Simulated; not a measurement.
# LaScSb (I4/mmm): the equilibrium volume, part 2 of 2

At what volume is LaScSb (I4/mmm) free of pressure?

DFT PBEsol, scalar-relativistic, plane waves, PAW. Earlier steps stand in the parts before.

### Step 3. Full relaxation

Contents of input.yaml:

```yaml
crystal:
  lattice:
    - [-2.28510836, 2.28510836, 8.40051871]
    - [2.28510836, -2.28510836, 8.40051871]
    - [2.28510836, 2.28510836, -8.40051871]
  atoms:
    - { symbol: La, position: [0.82526661, 0.82526661, 0.0] }
    - { symbol: La, position: [0.17473339, 0.17473339, 0.0] }
    - { symbol: Sb, position: [0.62371165, 0.62371165, 0.0] }
    - { symbol: Sb, position: [0.37628835, 0.37628835, 0.0] }
    - { symbol: Sc, position: [0.0, 0.5, 0.5] }
    - { symbol: Sc, position: [0.5, 0.0, 0.5] }
basis:
  ecutwfc: 420
kpoints:
  mp_grid: { grid: [10, 10, 10] }
hamiltonian:
  xc: pbesol
scf:
  occupations: { method: gaussian, width: 0.05 }
output:
  forces: true
  stress: true
  eigenvalues: true
  write_density: true
  write_potential: true
  elf: true
  volumetric_format: npy
relax:
  adjacent_minimum: "off"
  f_tol: 0.005
  max_steps: 80
  cell: { stress_tol: 0.05 }
```

On the command line:

```
dft run input.yaml --threads 8 --pin off --max-ram 14336MiB --backend cpu --events-out ev --progress --plain --runs-dir out
```

What it wrote:

```text
Warning: RAYON_NUM_THREADS=8 ignored (pool sized by the plan → 8); use --threads N
basis.fft_grid_basis auto: the FFT boxes are laid along the combinations [[1, -1, 0], [0, 1, 0], [1, 0, 1]] of the cell's own vectors, 6.463, 9.001 and 4.570 Å long. The dense box has 45×64×32 points. Along the cell's own vectors, as sized, it would have 64×64×64, 2.84 times as many. Of the 16 symmetry operations that the crystal satisfies within crystal.symmetry.tolerance (time reversal apart; of a slab, those that keep its plane) the dense box along the cell's own vectors carries 16, and the one as laid loses 14 of those. basis.fft_grid_basis: typed keeps the cell's own vectors: state it where this run's energies or levels are differenced outside the engine with another run's, or held beside a run that keeps those vectors. Those combinations have planes normal to reciprocal vector 3, as the cell's own vectors have. Each planar average written beside output.write_density, output.write_potential has a row for each plane of the box: 32. The volumetric files lie along those combinations, not along the cell's own vectors: a cube or XSF file states them, and fields.json those of NumPy files.
Engine: dft, x86_64-unknown-linux-gnu
Pseudopotentials: kind: paw
Pseudopotential: La, paw, valence charge 11, recommended cutoff 420 eV (normal), La.paw
Pseudopotential: Sb, paw, valence charge 15, recommended cutoff 420 eV (normal), Sb.paw
Pseudopotential: Sc, paw, valence charge 11, recommended cutoff 420 eV (normal), Sc.paw
Functional definition: PBEsol
  exchange = pbesol_x
  correlation = pbesol_c
Crystal: 6 atoms, lattice volume = 175.461 Å³
Basis set: ecut = 420 eV, 3445 PW (Γ), FFT grids on a1−a2, a2, a1+a3, exchange–correlation on 90×128×64 points (8 copies of the dense FFT grid, shifted against one another)
Bands: 45, of which v1, the nominal top of the filled ones, is band 37 counted from 1 (36 counted from 0)
Symmetry: 16 space group operations
Space group: I4/mmm (ITA 139), of the structure as read, at distance tolerance 5.6e-5 Å
k-points: 102 of 1000
Non-local potential: La, projectors of the file, l = 0: 3, l = 1: 2, l = 2: 2, l = 3: 3
Non-local potential: Sb, projectors of the file, l = 0: 2, l = 1: 2, l = 2: 2, l = 3: 2
Non-local potential: Sc, projectors of the file, l = 0: 3, l = 1: 2, l = 2: 3, l = 3: 1
PAW form: soft (Blöchl's): semilocal exchange-correlation on the pseudo side does not see the compensation charge
PAW frozen core: La, regenerated for the run's functional, and the local potential with it (the file was generated under x = pbe(κ = 0.804, μ = 0.2195149727645171), c = pbe(β = 0.06672455060314922))
PAW frozen core: Sb, regenerated for the run's functional, and the local potential with it (the file was generated under x = pbe(κ = 0.804, μ = 0.2195149727645171), c = pbe(β = 0.06672455060314922))
PAW frozen core: Sc, regenerated for the run's functional, and the local potential with it (the file was generated under x = pbe(κ = 0.804, μ = 0.2195149727645171), c = pbe(β = 0.06672455060314922))
PAW one-centre angular grid: La, 590 points (default); XC on 64 Gauss nodes
PAW one-centre angular grid: Sb, 590 points (default); XC on 64 Gauss nodes
PAW one-centre angular grid: Sc, 590 points (default); XC on 64 Gauss nodes
Initial density: superposition of atomic densities (neutral atoms: chi_scale 0, normalization atom), corrected by the library's trained network
Initial wavefunctions: pseudopotential atomic-orbital guess
Functional: x = pbesol(κ = 0.804, μ = 0.12345679012345678), c = pbesol(β = 0.046)
SCF iter   1: F=—  HF=-29366.803365 eV  |F-HF|=—  |Δ(HF+E_count)|=         —  Δρ=4.83e-3  dr2=9.60e-2  ethr=1.77e-3  ⟨swp⟩=9.1  Hψ=22188  notcnv=0
preconditioner: auto → Kerker (q_TF=auto, 2.363 Å⁻¹)  [metal: Δε(μ)=0.005 eV  Ē_g=4.283 eV  σ=0.050 eV  W_gap=0.05  n_scr=42 (ndim 8)  ℏωp=13.1 eV  f_vac=0.000  D(μ)=9.25/eV (n_scr^D=80)]
SCF iter   2: F=—  HF=-29366.795709 eV  |F-HF|=—  |Δ(HF+E_count)|=   7.66e-3  Δρ=2.59e-3  dr2=1.70e-2  ethr=1.30e-4  ⟨swp⟩=3.6  Hψ=7081  notcnv=0  defer=204
SCF iter   3: F=—  HF=-29366.793444 eV  |F-HF|=—  |Δ(HF+E_count)|=   2.27e-3  Δρ=1.36e-3  dr2=7.66e-3  ethr=2.29e-5  ⟨swp⟩=2.8  Hψ=7763  notcnv=0  defer=204
SCF iter   4: F=—  HF=-29366.792279 eV  |F-HF|=—  |Δ(HF+E_count)|=   1.16e-3  Δρ=2.89e-4  dr2=3.35e-4  ethr=1.03e-5  ⟨swp⟩=2.1  Hψ=5846  notcnv=0  defer=204
SCF iter   5: F=—  HF=-29366.792247 eV  |F-HF|=—  |Δ(HF+E_count)|=   3.27e-5  Δρ=1.23e-4  dr2=8.23e-5  ethr=4.52e-7  ⟨swp⟩=2.0  Hψ=7086  notcnv=0  defer=204
SCF iter   6: F=—  HF=-29366.792194 eV  |F-HF|=—  |Δ(HF+E_count)|=   5.26e-5  Δρ=2.82e-5  dr2=5.08e-6  ethr=1.11e-7  ⟨swp⟩=2.0  Hψ=6124  notcnv=0  defer=216
SCF iter   7: F=—  HF=-29366.792194 eV  |F-HF|=—  |Δ(HF+E_count)|=   1.72e-7  Δρ=6.13e-6  dr2=1.08e-7  ethr=6.86e-9  ⟨swp⟩=2.1  Hψ=6698  notcnv=0  defer=216
SCF iter   8: F=-29366.792194 eV  HF=-29366.792194 eV  |F-HF|=3.35e-9  |Δ(HF+E_count)|=   5.54e-9  Δρ=1.77e-6  dr2=6.92e-9  ethr=1.35e-10  ⟨swp⟩=20.8  Hψ=37921  notcnv=0
SCF 1 converged in 8 iterations: F = -29366.792194 eV  dr2 = 6.92e-9
relax step   1: F+E_penalty+E_count = -29366.79219369 eV  Δ(F+E_penalty+E_count) = +0.000e0 eV  max|allowed force component| = 1.564e-1 eV/Å  Δτ_max = 0.0000 Å  P = -3.512 GPa  Ω = 175.461 Å³  (8 SCF iters, dr2 threshold 1.00e-7 eV, accepted)
Crystal: 6 atoms, lattice volume = 159.875 Å³
Basis set: ecut = 420 eV, 3123 PW (Γ), FFT grids on a1−a2, a2, a1+a3, exchange–correlation on 90×128×64 points (8 copies of the dense FFT grid, shifted against one another)
Initial density: handed on by an earlier stage of this run
Initial wavefunctions: those handed on with the density
iter 1 solved again at ethr=5.07e-5 eV; its pass at ethr=3.10e-3 eV (dr2=3.75e-2 eV) is discarded
SCF iter   1: F=—  HF=-29366.872772 eV  |F-HF|=—  |Δ(HF+E_count)|=         —  Δρ=3.45e-3  dr2=4.56e-2  ethr=5.07e-5  ⟨swp⟩=2.5  Hψ=32413  notcnv=0
preconditioner: auto → Kerker (q_TF=auto, 2.400 Å⁻¹)  [metal: Δε(μ)=0.005 eV  Ē_g=9.040 eV  σ=0.050 eV  W_gap=0.06  n_scr=42 (ndim 8)  ℏωp=17.1 eV  f_vac=0.000  D(μ)=8.31/eV (n_scr^D=78)]
SCF iter   2: F=—  HF=-29366.863343 eV  |F-HF|=—  |Δ(HF+E_count)|=   9.43e-3  Δρ=1.96e-3  dr2=1.28e-2  ethr=5.07e-5  ⟨swp⟩=2.7  Hψ=6533  notcnv=0
SCF iter   3: F=—  HF=-29366.859520 eV  |F-HF|=—  |Δ(HF+E_count)|=   3.82e-3  Δρ=8.89e-4  dr2=5.09e-3  ethr=1.73e-5  ⟨swp⟩=2.0  Hψ=5875  notcnv=0
SCF iter   4: F=—  HF=-29366.859012 eV  |F-HF|=—  |Δ(HF+E_count)|=   5.08e-4  Δρ=1.75e-4  dr2=8.38e-5  ethr=6.87e-6  ⟨swp⟩=2.2  Hψ=5944  notcnv=0
SCF iter   5: F=—  HF=-29366.858966 eV  |F-HF|=—  |Δ(HF+E_count)|=   4.59e-5  Δρ=6.70e-5  dr2=1.29e-5  ethr=1.13e-7  ⟨swp⟩=2.2  Hψ=8080  notcnv=0
SCF iter   6: F=—  HF=-29366.858963 eV  |F-HF|=—  |Δ(HF+E_count)|=   3.02e-6  Δρ=2.29e-5  dr2=2.96e-6  ethr=1.74e-8  ⟨swp⟩=2.5  Hψ=8293  notcnv=0
SCF iter   7: F=-29366.858963 eV  HF=-29366.858963 eV  |F-HF|=2.96e-8  |Δ(HF+E_count)|=   3.79e-7  Δρ=3.81e-6  dr2=3.32e-8  ethr=8.11e-10  ⟨swp⟩=13.5  Hψ=42733  notcnv=0
the search or the solves at the SCF's close seem to have found levels that the self-consistency loop had missed (the run counts 3). By its estimate they hold under 1e-12 electrons; where the run keeps them, the occupations were computed again with them
SCF 2 converged in 7 iterations: F = -29366.858963 eV  dr2 = 3.32e-8
relax step   2: F+E_penalty+E_count = -29366.85896305 eV  Δ(F+E_penalty+E_count) = -6.677e-2 eV  max|allowed force component| = 6.217e-2 eV/Å  Δτ_max = 0.0095 Å  P = +2.684 GPa  Ω = 159.875 Å³  energy of the carried Pulay correction = +1.598e-3 eV  (7 SCF iters, dr2 threshold 6.00e-7 eV, accepted)
Crystal: 6 atoms, lattice volume = 166.373 Å³
Basis set: ecut = 420 eV, 3275 PW (Γ), FFT grids on a1−a2, a2, a1+a3, exchange–correlation on 90×128×64 points (8 copies of the dense FFT grid, shifted against one another)
iter 1 solved again at ethr=2.13e-5 eV; its pass at ethr=3.10e-3 eV (dr2=1.57e-2 eV) is discarded
SCF iter   1: F=—  HF=-29366.910269 eV  |F-HF|=—  |Δ(HF+E_count)|=         —  Δρ=1.61e-3  dr2=1.70e-2  ethr=2.13e-5  ⟨swp⟩=2.1  Hψ=31356  notcnv=0
preconditioner: auto → Kerker (q_TF=auto, 2.384 Å⁻¹)  [metal: Δε(μ)=0.002 eV  Ē_g=9.034 eV  σ=0.050 eV  W_gap=0.03  n_scr=42 (ndim 8)  ℏωp=16.8 eV  f_vac=0.000  D(μ)=8.62/eV (n_scr^D=80)]
SCF iter   2: F=—  HF=-29366.907890 eV  |F-HF|=—  |Δ(HF+E_count)|=   2.38e-3  Δρ=9.66e-4  dr2=3.86e-3  ethr=2.13e-5  ⟨swp⟩=1.2  Hψ=4611  notcnv=0
SCF iter   3: F=—  HF=-29366.906987 eV  |F-HF|=—  |Δ(HF+E_count)|=   9.03e-4  Δρ=4.98e-4  dr2=1.72e-3  ethr=5.22e-6  ⟨swp⟩=2.2  Hψ=7654  notcnv=0
SCF iter   4: F=—  HF=-29366.906858 eV  |F-HF|=—  |Δ(HF+E_count)|=   1.28e-4  Δρ=8.06e-5  dr2=1.48e-5  ethr=2.32e-6  ⟨swp⟩=2.0  Hψ=5532  notcnv=0
SCF iter   5: F=—  HF=-29366.906799 eV  |F-HF|=—  |Δ(HF+E_count)|=   5.91e-5  Δρ=3.20e-5  dr2=3.05e-6  ethr=1.99e-8  ⟨swp⟩=2.1  Hψ=7976  notcnv=0
SCF iter   6: F=-29366.906799 eV  HF=-29366.906799 eV  |F-HF|=9.09e-8  |Δ(HF+E_count)|=   2.66e-7  Δρ=6.80e-6  dr2=1.59e-7  ethr=8.11e-10  ⟨swp⟩=14.5  Hψ=40886  notcnv=0
SCF 3 converged in 6 iterations: F = -29366.906799 eV  dr2 = 1.59e-7
relax step   3: F+E_penalty+E_count = -29366.90679893 eV  Δ(F+E_penalty+E_count) = -4.784e-2 eV  max|allowed force component| = 6.802e-3 eV/Å  Δτ_max = 0.0094 Å  P = -0.229 GPa  Ω = 166.373 Å³  energy of the carried Pulay correction = +9.143e-4 eV  (6 SCF iters, dr2 threshold 6.00e-7 eV, accepted)
Crystal: 6 atoms, lattice volume = 165.854 Å³
iter 1 solved again at ethr=1.00e-7 eV; its pass at ethr=3.10e-3 eV (dr2=7.42e-5 eV) is discarded
SCF iter   1: F=—  HF=-29366.907267 eV  |F-HF|=—  |Δ(HF+E_count)|=         —  Δρ=1.37e-4  dr2=1.25e-4  ethr=1.00e-7  ⟨swp⟩=2.9  Hψ=28017  notcnv=0
preconditioner: auto → Kerker (q_TF=auto, 2.385 Å⁻¹)  [metal: Δε(μ)=0.009 eV  Ē_g=9.031 eV  σ=0.050 eV  W_gap=0.10  n_scr=42 (ndim 8)  ℏωp=16.8 eV  f_vac=0.000  D(μ)=8.60/eV (n_scr^D=80)]
SCF iter   2: F=—  HF=-29366.907255 eV  |F-HF|=—  |Δ(HF+E_count)|=   1.14e-5  Δρ=7.19e-5  dr2=1.79e-5  ethr=1.00e-7  ⟨swp⟩=2.0  Hψ=5523  notcnv=0
SCF iter   3: F=—  HF=-29366.907251 eV  |F-HF|=—  |Δ(HF+E_count)|=   4.71e-6  Δρ=3.49e-5  dr2=8.25e-6  ethr=2.42e-8  ⟨swp⟩=2.0  Hψ=7349  notcnv=0
SCF iter   4: F=—  HF=-29366.907249 eV  |F-HF|=—  |Δ(HF+E_count)|=   1.42e-6  Δρ=7.00e-6  dr2=1.72e-7  ethr=1.11e-8  ⟨swp⟩=2.0  Hψ=6268  notcnv=0
SCF iter   5: F=-29366.907249 eV  HF=-29366.907249 eV  |F-HF|=2.59e-8  |Δ(HF+E_count)|=   2.34e-8  Δρ=2.93e-6  dr2=3.69e-8  ethr=1.98e-10  ⟨swp⟩=12.7  Hψ=37375  notcnv=0
SCF 4 converged in 5 iterations: F = -29366.907249 eV  dr2 = 3.69e-8
relax step   4: F+E_penalty+E_count = -29366.90724928 eV  Δ(F+E_penalty+E_count) = -4.504e-4 eV  max|allowed force component| = 4.933e-4 eV/Å  Δτ_max = 0.0004 Å  P = -0.013 GPa  Ω = 165.854 Å³  energy of the carried Pulay correction = +9.679e-4 eV  (5 SCF iters, dr2 threshold 1.47e-7 eV, accepted)
Basis set: ecut = 420 eV, 3275 PW (Γ), FFT grids on a1−a2, a2, a1+a3, exchange–correlation on 90×120×60 points (8 copies of the dense FFT grid, shifted against one another)
Initial wavefunctions: pseudopotential atomic-orbital guess (no wavefunctions were taken with the density)
iter 1 solved again at ethr=5.61e-7 eV; its pass at ethr=3.10e-3 eV (dr2=4.15e-4 eV) is discarded
SCF iter   1: F=—  HF=-29366.906280 eV  |F-HF|=—  |Δ(HF+E_count)|=         —  Δρ=4.48e-5  dr2=4.58e-7  ethr=5.61e-7  ⟨swp⟩=3.7  Hψ=34786  notcnv=0
eigensolver tolerance schedule: the retry pair's looser diagonalisation over-reported the residual by 904.55 of it (diagonalisation noise at 0.20 of the residual, at the tolerance the schedule requests for it); recorded, not acted on — ethr = c·dr2/N_el stays at c = 1.0e-1
preconditioner: auto → Kerker (q_TF=auto, 2.385 Å⁻¹)  [metal: Δε(μ)=0.008 eV  Ē_g=9.032 eV  σ=0.050 eV  W_gap=0.09  n_scr=42 (ndim 8)  ℏωp=16.8 eV  f_vac=0.000  D(μ)=8.61/eV (n_scr^D=80)]
SCF iter   2: F=—  HF=-29366.906216 eV  |F-HF|=—  |Δ(HF+E_count)|=   6.45e-5  Δρ=2.35e-5  dr2=1.71e-7  ethr=6.19e-10  ⟨swp⟩=2.9  Hψ=10014  notcnv=0
SCF iter   3: F=—  HF=-29366.906216 eV  |F-HF|=—  |Δ(HF+E_count)|=   1.57e-7  Δρ=5.67e-6  dr2=1.20e-7  ethr=2.31e-10  ⟨swp⟩=2.0  Hψ=5823  notcnv=0
SCF iter   4: F=—  HF=-29366.906216 eV  |F-HF|=—  |Δ(HF+E_count)|=   2.41e-9  Δρ=1.15e-6  dr2=9.72e-9  ethr=1.62e-10  ⟨swp⟩=1.4  Hψ=4632  notcnv=0
SCF iter   5: F=—  HF=-29366.906216 eV  |F-HF|=—  |Δ(HF+E_count)|=  5.38e-10  Δρ=2.60e-7  dr2=2.16e-10  ethr=1.31e-11  ⟨swp⟩=2.0  Hψ=6463  notcnv=0
SCF iter   6: F=-29366.906216 eV  HF=-29366.906216 eV  |F-HF|=3.64e-12  |Δ(HF+E_count)|=  4.00e-11  Δρ=6.51e-8  dr2=1.10e-11  ethr=1.00e-12  ⟨swp⟩=11.7  Hψ=27455  notcnv=0
SCF 5 converged in 6 iterations: F = -29366.906216 eV  dr2 = 1.10e-11
relax step   5: F+E_penalty+E_count = -29366.90621578 eV  Δ(F+E_penalty+E_count) = +1.033e-3 eV  max|allowed force component| = 4.650e-4 eV/Å  Δτ_max = 0.0000 Å  P = -0.012 GPa  Ω = 165.854 Å³  stress off target by 1.69e-2 GPa  SCF on the basis re-selected at this cell (its energy is not comparable with the rows above)  (6 SCF iters)
basis re-selected at this cell: Δ(F+E_penalty+E_count) = +1.033e-3 eV, ΔP = +0.002 GPa vs the last step (what re-selecting the basis moved, of the pressure what is left beyond the Pulay correction that the steps carried, after the strain that the cell walked since its last selection, with what the two solves' SCF thresholds leave and, on support functions, any second-order correction that the steps lacked; it is no measure of the basis error at this ecutwfc). The dense FFT grid was sized anew with the basis: this SCF ran on 45×60×30 points, the steps before it on 45×64×32, so part of this shift can come from that change (see relax.cell in the input reference). This SCF's stress stands 1.69e-2 GPa from its target on what of the cell is left free (relax.cell.stress_tol is 5.00e-2 GPa) and its largest allowed force component is 4.65e-4 eV/Å (relax.f_tol is 5.00e-3 eV/Å): within both
SCF converged after 6 iterations
Free energy (F): -29366.906216 eV
Harris-Foulkes:  -29366.906216 eV  (|F-HF|=3.64e-12)
Internal energy: -29366.895455 eV  (E = F + TS)
E sigma→0 (E₀):  -29366.900835 eV
Entropy (-TS):   -0.010761 eV (-1.794 meV/atom)
Fermi energy:    11.535471 eV
--- Per-component energies (eV) ---
  E_band       = -657.169213
  E_kinetic    = 1327.801389
  E_local      = -5757.388231  (includes V_loc(G=0)·N_el)
  E_nonlocal   = 1092.815915
  E_hartree    = 2393.200312
  E_xc         = -761.571179
  E_vxc        = -749.257067  (∫ρ·V_xc dr)
  E_paw        = -21524.684934  (= ΣΔE_a)
  E_vpaw       = -1357.541893  (= ΣTr[D̂ρ^β])
  E_aug_tail   = 0.000016  (compensation charges beyond the density's cutoff)
  E_ewald      = -6138.329526
  E_core_change = 1.260783  (= ΣΔE_core)
  E_smearing   = -0.010761  (= −TS)
  E_closure    = -0.000000  (closes the sum)
  Σ components = -29366.906216   (vs F -29366.906216, Δ=0.00e0)
--- Forces (eV/Å), atoms counted from 1 ---
  atom   1  La     0.00000000     0.00000000     0.00004331
  atom   2  La     0.00000000    -0.00000000    -0.00004331
  atom   3  Sb     0.00000000    -0.00000000     0.00046499
  atom   4  Sb     0.00000000    -0.00000000    -0.00046499
  atom   5  Sc    -0.00000000     0.00000000     0.00000000
  atom   6  Sc     0.00000000     0.00000000    -0.00000000
  max |Σ_I F_I| component: 6.94e-18 eV/Å
--- Stress (GPa, compression-positive) ---
       -0.008881      -0.000000       0.000000
       -0.000000      -0.008881       0.000000
        0.000000       0.000000      -0.016936
  P = ⅓ Tr σ = -0.0116 GPa (-0.116 kbar)
--- Band table (eV; the first three rows and the last of 102) ---
  k-point 0: bands = ["-37.9550", "-37.8967", "-21.2036", "-21.1500", "-17.0683", "-17.0683", "-17.0393", "-17.0130", "-17.0128", "-17.0063", "-17.0049", "-17.0049", "-17.0028", "-16.9972", "-16.7595", "-16.7261", "-16.7261", "-16.6502", "-16.4967", "-16.4967", "-5.0207", "-4.9609", "-4.9609", "-4.8083", "-4.7737", "-4.7737", "1.3761", "2.2230", "7.1697", "9.2645", "9.4865", "9.4865", "9.6542", "9.9279", "9.9279", "10.5434", "10.9390", "11.2452", "11.8932", "12.1824", "12.1824", "13.1257", "13.1413", "13.1870", "13.1870"]
  k-point 1: bands = ["-37.9522", "-37.8994", "-21.1994", "-21.1508", "-17.0662", "-17.0614", "-17.0396", "-17.0137", "-17.0131", "-17.0100", "-17.0061", "-17.0048", "-17.0024", "-16.9974", "-16.7506", "-16.7336", "-16.7078", "-16.6529", "-16.5237", "-16.4936", "-5.0256", "-5.0027", "-4.9802", "-4.8016", "-4.7852", "-4.7706", "1.5095", "2.2923", "7.3079", "9.0942", "9.1528", "9.3758", "9.4130", "9.4355", "10.0476", "10.7635", "11.3593", "11.5247", "11.8382", "11.8485", "12.2840", "13.0745", "13.1050", "13.1177", "13.1813"]
  k-point 2: bands = ["-37.9448", "-37.9066", "-21.1886", "-21.1532", "-17.0604", "-17.0459", "-17.0407", "-17.0217", "-17.0150", "-17.0134", "-17.0056", "-17.0039", "-17.0018", "-16.9978", "-16.7554", "-16.7288", "-16.6601", "-16.6576", "-16.5917", "-16.4840", "-5.0564", "-5.0463", "-5.0305", "-4.8444", "-4.8158", "-4.7332", "1.8071", "2.4163", "7.6787", "8.4173", "8.6816", "8.7979", "9.2396", "9.2479", "10.2727", "11.1118", "11.4359", "11.6176", "11.7563", "12.2100", "12.5717", "12.9476", "13.0201", "13.1252", "13.1615"]
  k-point 101: bands = ["-37.9550", "-37.8967", "-21.2043", "-21.1493", "-17.0686", "-17.0686", "-17.0393", "-17.0129", "-17.0128", "-17.0046", "-17.0046", "-17.0028", "-17.0027", "-17.0008", "-16.7595", "-16.7262", "-16.7262", "-16.6502", "-16.4967", "-16.4967", "-5.0046", "-4.9591", "-4.9591", "-4.8292", "-4.7755", "-4.7755", "1.6286", "1.9476", "7.0406", "9.2983", "9.2983", "9.4125", "9.9050", "10.2047", "10.2147", "10.2147", "11.2544", "11.6947", "11.6949", "12.5155", "12.5155", "12.7247", "12.7247", "12.7306", "13.1105"]
--- Relaxed structure (4 steps of the walk, 4 accepted, 1 SCFs on fresh bases) ---
  F+E_penalty+E_count = -29366.90621578 eV   max|allowed force component| = 4.650e-4 eV/Å   (the final SCF, on the basis selected at the relaxed cell)
  cell:  # Å, volume = 165.8543 Å³
    - [-2.241543546081989, 2.241543546081989, 8.252250112724276]
    - [2.241543546081989, -2.241543546081989, 8.252250112724276]
    - [2.241543546081989, 2.241543546081989, -8.252250112724276]
  atoms:
    - { symbol: La, position: [0.8260705220993976, 0.8260705220993976, -7.5721174583642285e-34] }
    - { symbol: La, position: [0.1739294779006023, 0.1739294779006023, -1.4153323038249627e-34] }
    - { symbol: Sb, position: [0.6233102470246997, 0.6233102470246997, -5.734935269795805e-34] }
    - { symbol: Sb, position: [0.3766897529753002, 0.3766897529753002, -4.19409997578163e-34] }
    - { symbol: Sc, position: [1.9090674859864015e-20, 0.5, 0.5] }
    - { symbol: Sc, position: [0.5, 1.909067485986405e-20, 0.5] }
```

Run time: 3 min. Hardware: 8 threads of Intel Xeon at 2.50GHz (Skylake/Cascade Lake), shared host; peak memory 1.2 GiB.

Step by step:

| step | energy from step 1 (meV/atom) | largest force component (eV/Å) | pressure (GPa) | volume (Å³/atom) |
| --- | --- | --- | --- | --- |
| 1 | 0.0 | 0.156 | -3.51 | 29.243 |
| 2 | -11.1 | 0.062 | 2.68 | 26.646 |
| 3 | -19.1 | 0.007 | -0.23 | 27.729 |
| 4 | -19.2 | 0.000 | -0.01 | 27.642 |
| 5 | -19.0 | 0.000 | -0.01 | 27.642 |

Step 1 is the start. Step 5 repeats the geometry before it on a plane-wave basis chosen anew for the final cell, which shifts the energy by +0.2 meV/atom. The run keeps the 16 symmetry operations that it found, so it can't reach a distortion that breaks them.

Read off: volume 27.642 Å³/atom, pressure -0.01 GPa, metallic.

### Step 4. The cell, before and after

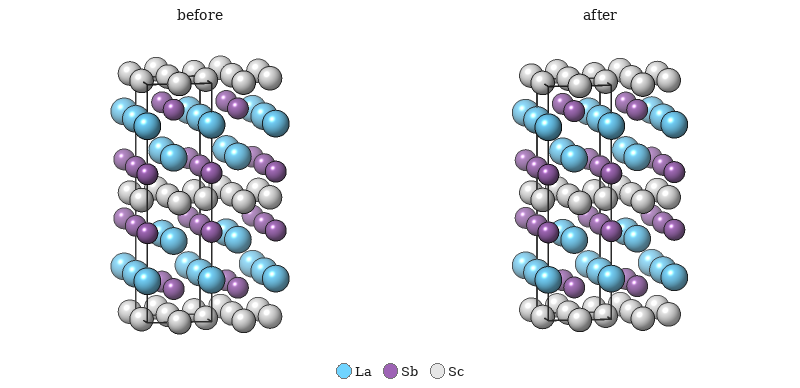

Before and after, drawn at the same scale. Drawn in the start's conventional cell.

How the cell compares, before and after:

| cell as typed | before | after | change |
| --- | --- | --- | --- |
| a (Å) | 9.001 | 8.840 | -1.8 % |
| b (Å) | 9.001 | 8.840 | -1.8 % |
| c (Å) | 9.001 | 8.840 | -1.8 % |
| α (°) | 150.59 | 150.62 | +0.04° |
| β (°) | 150.59 | 150.62 | +0.04° |
| γ (°) | 42.08 | 42.03 | -0.06° |
| volume (Å³/atom) | 29.243 | 27.642 | -5.5 % |
| shortest distance (Å) | 3.089 | 3.028 | -2.0 % |
| space group | I4/mmm | I4/mmm | same |

### Step 5. Results

What follows sums up all 2 parts. Changes of volume or cell count from the first structure of part 1.

| quantity | value |
| --- | --- |
| volume | 27.642 Å³/atom |
| pressure | -0.01 GPa |
| conventional cell | a = 4.483 Å, b = 4.483 Å, c = 16.505 Å, α = 90.00°, β = 90.00°, γ = 90.00° |
| gap on the mesh | none (metal) |

**Reading.** From the first run shown, the volume went from 29.24 to 27.64 Å³/atom (-5.5 %) in 2 runs, where the pressure is zero within 0.01 GPa. Spin–orbit coupling is left out, though the cell holds La; it can open a gap where p bands cross.
